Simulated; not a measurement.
## Single-point calculation of SiC

System: SiC (P6₃mc, 8 atoms in the cell).
Method: DFT, PBE, dispersion d4, plane waves, PAW, no spin polarisation.

The structure derives from a Materials Project entry.

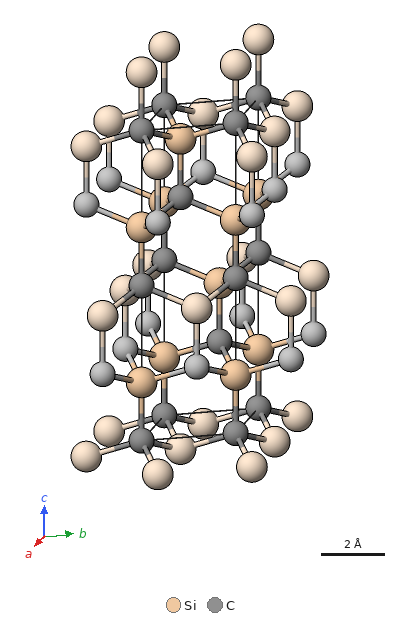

Figure 1. The structure as given in the input (ball-and-stick view of the cell of the calculation, seen slightly off an axis; neighbours outside the cell are drawn fainter).

### The input
```yaml
crystal:
  lattice:
    - [3.154454629, 0.0, 0.0]
    - [-1.5772273145, 2.7318378438, 0.0]
    - [0.0, 0.0, 10.3302960089]
  atoms:
    - { symbol: Si, position: [0.6666666667, 0.3333333333, 0.9378602738] }
    - { symbol: Si, position: [0.3333333333, 0.6666666667, 0.4378602738] }
    - { symbol: Si, position: [0.0, 0.0, 0.687864539] }
    - { symbol: Si, position: [0.0, 0.0, 0.187864539] }
    - { symbol: C, position: [0.6666666667, 0.3333333333, 0.749813231] }
    - { symbol: C, position: [0.3333333333, 0.6666666667, 0.249813231] }
    - { symbol: C, position: [0.0, 0.0, 0.5004609562] }
    - { symbol: C, position: [0.0, 0.0, 0.0004609562] }
basis:
  ecutwfc: 420
kpoints:
  mp_grid: { grid: [12, 12, 4] }
hamiltonian:
  xc: pbe
  dispersion: d4
scf:
  occupations: { method: methfessel_paxton, width: 0.001 }
output:
  forces: true
  eigenvalues: true
  stress: true
```

Hardware: 2 threads of Intel Xeon @ 2.50GHz (Skylake/Cascade Lake), 189 GiB of memory available, shared host.

Launch command:
```bash
dft run input.yaml --threads 2 --pin off --max-ram 5120MiB --backend cpu --events-out ev --progress --plain --runs-dir out
```

### Output
```
Engine: dft, x86_64-unknown-linux-gnu
Pseudopotentials: kind: paw
Pseudopotential: Si, paw, valence charge 4, recommended cutoff 420 eV (normal), Si.paw
Pseudopotential: C, paw, valence charge 4, recommended cutoff 420 eV (normal), C.paw
Functional definition: PBE
  parameter kappa = 0.804
  parameter beta = 0.06672455060314922
  exchange = pbe_x(kappa = kappa, mu = beta*pi^2/3)
  correlation = pbe_c(beta = beta)
Crystal: 8 atoms, lattice volume = 89.021 Å³
Basis set: ecut = 420 eV, 1739 PW (Γ), exchange–correlation on 48×48×144 points (8 copies of the dense FFT grid, shifted against one another)
Bands: 24, of which v1, the nominal top of the filled ones, is band 16 counted from 1 (15 counted from 0)
Symmetry: 12 space group operations
Space group: P63mc (ITA 186), of the structure as read, at distance tolerance 4.5e-5 Å
k-points: 57 of 576 (time reversal used)
Non-local potential: Si, projectors of the file, l = 0: 2, l = 1: 2, l = 2: 2
Non-local potential: C, projectors of the file, l = 0: 2, l = 1: 2, l = 2: 1
PAW form: soft (Blöchl's): semilocal exchange-correlation on the pseudo side does not see the compensation charge
PAW one-centre angular grid: Si, 110 points (default); XC on 64 Gauss nodes
PAW one-centre angular grid: C, 110 points (default); XC on 64 Gauss nodes
Initial density: superposition of atomic densities (neutral atoms: chi_scale 0, normalization atom), corrected by the library's trained network
Initial wavefunctions: pseudopotential atomic-orbital guess
Functional: x = pbe(κ = 0.804, μ = 0.2195149727645171), c = pbe(β = 0.06672455060314922)
SCF iter   1: F=—  HF=-3550.946341 eV  |F-HF|=—  |Δ(HF+E_count)|=         —  Δρ=3.23e-3  dr2=1.09e-2  ethr=1.77e-3  ⟨swp⟩=6.3  Hψ=7505  notcnv=0
preconditioner: auto → none  [insulator: Δε(μ)=2.172 eV  Ē_g=11.403 eV  σ=0.001 eV  W_gap=1.00  n_scr=12 (ndim 8)  ℏωp=22.3 eV  f_vac=0.000  D(μ)=0.00/eV (n_scr^D=0)  ε∞_Penn≈4.8]
SCF iter   2: F=—  HF=-3550.945105 eV  |F-HF|=—  |Δ(HF+E_count)|=   1.24e-3  S|Δr|=    0.00e0  Δρ=7.63e-4  dr2=3.16e-4  ethr=3.40e-5  ⟨swp⟩=2.6  Hψ=2907  notcnv=0  defer=161
SCF iter   3: F=—  HF=-3550.945304 eV  |F-HF|=—  |Δ(HF+E_count)|=   1.99e-4  S|Δr|=    0.00e0  Δρ=3.14e-4  dr2=4.71e-5  ethr=9.87e-7  ⟨swp⟩=2.7  Hψ=2334  notcnv=0  defer=104
automatic band count: iteration 3 solves 23 bands in place of 24: the levels show a gap, and the empty bands left out lie too high to hold charge; the band table lists the bands solved (type scf.n_extra_bands for more)
SCF iter   4: F=—  HF=-3550.945187 eV  |F-HF|=—  |Δ(HF+E_count)|=   1.16e-4  S|Δr|=    0.00e0  Δρ=7.61e-5  dr2=1.24e-5  ethr=1.47e-7  ⟨swp⟩=2.7  Hψ=2375  notcnv=0  defer=104
SCF iter   5: F=—  HF=-3550.945186 eV  |F-HF|=—  |Δ(HF+E_count)|=   8.28e-7  S|Δr|=    0.00e0  Δρ=1.93e-5  dr2=1.91e-7  ethr=3.89e-8  ⟨swp⟩=2.2  Hψ=2132  notcnv=0  defer=104
SCF iter   6: F=-3550.945187 eV  HF=-3550.945187 eV  |F-HF|=1.37e-8  |Δ(HF+E_count)|=   3.71e-7  S|Δr|=    0.00e0  Δρ=4.09e-6  dr2=1.00e-8  ethr=3.13e-10  ⟨swp⟩=8.5  Hψ=5895  notcnv=0
SCF 1 converged in 6 iterations: F = -3550.945187 eV  dr2 = 1.00e-8
  greatest PAW one-centre occupation: 0.638 electrons in one spin orbital (limit 2), on the C atom at site 5 (counted from 0), in its partial waves of l = 0
```

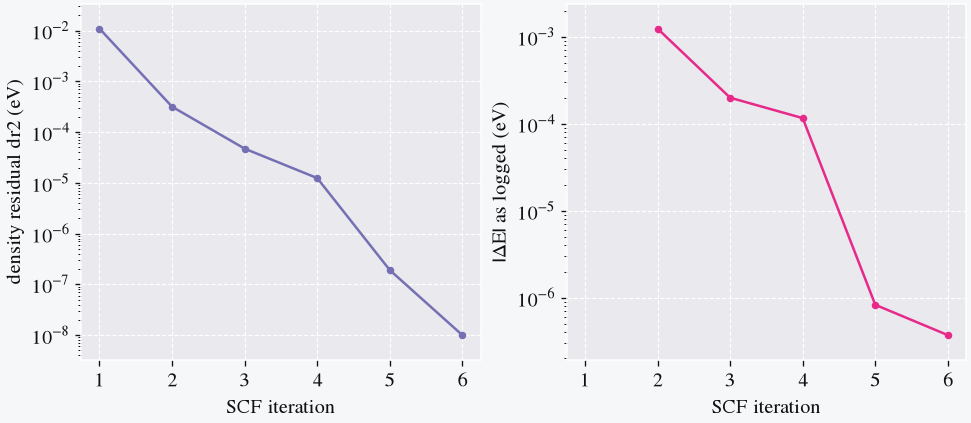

Figure 2. Convergence of the self-consistent field: density residual dr2 and size of the energy change against the SCF iteration. The residual falls at every step.

```
SCF converged after 6 iterations
Stability not checked: this state was not tested for a lower state beside it, because cold or Methfessel-Paxton smearing, or corrected tetrahedra, fill the levels in a way that the test cannot read (fill_not_monotonic; see scf.lower_state_search)
Free energy (F): -3550.945187 eV
Harris-Foulkes:  -3550.945187 eV  (|F-HF|=1.37e-8)
Internal energy: -3550.945187 eV  (E = F + TS)
E sigma→0 (E₀):  -3550.945187 eV
Fermi energy:    9.752584 eV
Step filling:    the computed levels leave a gap of 2.2041 eV = 2204.1 smearing widths at the electron count; against every level under it full and every level over it empty, smearing changes F+E_penalty+E_count by +0.00e0 meV and its σ→0 estimate by +0.00e0 meV
--- Per-component energies (eV) ---
  E_band       = 92.144326
  E_kinetic    = 527.628008
  E_local      = -437.060897  (includes V_loc(G=0)·N_el)
  E_nonlocal   = 203.979119
  E_hartree    = 131.972598
  E_xc         = -416.963587
  E_vxc        = -430.897712  (∫ρ·V_xc dr)
  E_paw        = -2447.011814  (= ΣΔE_a)
  E_vpaw       = -35.449536  (= ΣTr[D̂ρ^β])
  E_aug_tail   = 0.000050  (compensation charges beyond the density's cutoff)
  E_ewald      = -1111.007320
  E_disp       = -2.481344  (pairwise vdW)
  E_smearing   = -0.000000  (= −TS)
  E_closure    = 0.000000  (closes the sum)
  Σ components = -3550.945187   (vs F -3550.945187, Δ=0.00e0)
--- Forces (eV/Å), atoms counted from 1 ---
  atom   1  Si     0.00000000    -0.00000000     0.01253957
  atom   2  Si     0.00000000     0.00000000     0.01253957
  atom   3  Si     0.00000000     0.00000000     0.00268957
  atom   4  Si     0.00000000     0.00000000     0.00268957
  atom   5  C      0.00000000     0.00000000    -0.01299505
  atom   6  C      0.00000000    -0.00000000    -0.01299505
  atom   7  C      0.00000000    -0.00000000    -0.00222522
  atom   8  C      0.00000000     0.00000000    -0.00222522
  max |Σ_I F_I| component: 1.77e-5 eV/Å
--- Stress (GPa, compression-positive) ---
      -14.614243       0.000000       0.000000
       -0.000000     -14.614243      -0.000000
       -0.000000       0.000000     -14.550400
  P = ⅓ Tr σ = -14.5930 GPa (-145.930 kbar)
--- Band table (eV; the first three rows and the last of 57) ---
  k-point 0: bands = ["-6.2657", "-5.1581", "-5.1244", "-2.9649", "0.4366", "4.3963", "4.4357", "7.4935", "7.4935", "7.9444", "7.9444", "8.0759", "8.0759", "8.5982", "8.6505", "8.6505", "13.1179", "13.6954", "14.0833", "14.3046", "15.1798", "15.1798", "15.3127"]
  k-point 1: bands = ["-6.1936", "-5.6250", "-4.5457", "-3.2584", "0.8484", "3.0574", "5.8080", "7.5293", "7.5293", "7.7933", "7.7933", "8.1684", "8.2450", "8.2450", "8.5960", "8.5960", "13.1717", "13.5453", "14.3565", "14.4811", "15.2298", "15.2298", "15.3246"]
  k-point 2: bands = ["-5.9786", "-5.9786", "-3.8809", "-3.8809", "1.8220", "1.8220", "7.1234", "7.1234", "7.6331", "7.6331", "7.6331", "7.6331", "8.4478", "8.4478", "8.4478", "8.4478", "13.3243", "13.3243", "14.6682", "14.6682", "15.3110", "15.3110", "15.3110"]
  k-point 56: bands = ["-1.9863", "-1.9863", "-1.9171", "-1.9171", "1.5230", "1.5230", "1.7524", "1.7524", "3.2090", "3.2090", "3.9387", "3.9387", "5.9963", "5.9963", "6.3121", "6.3121", "11.8701", "11.8701", "14.9119", "14.9119", "15.1568", "15.1568", "16.8475"]
```

### Summary

- outcome: converged
- space group (tolerance 0.01 Å): P6₃mc (186)
- electrons treated: 32
- free energy: −3550.9452 eV
- Fermi energy: 9.753 eV
- gap on the k-point mesh: 2.20 eV
- pressure: −14.59 GPa
- largest force (length of the vector): 0.013 eV/Å
- wall time: 13 s (CPU time 21 s)
- peak memory: 0.4 GiB

### Remarks

Settings chosen away from the usual ones: hamiltonian.dispersion set to d4; scf.occupations.method set to methfessel_paxton (from gaussian); scf.occupations.width set to 0.001 (from 0.02). The cell is under a tension of 14.6 GPa at this level, so it is not at its equilibrium volume.
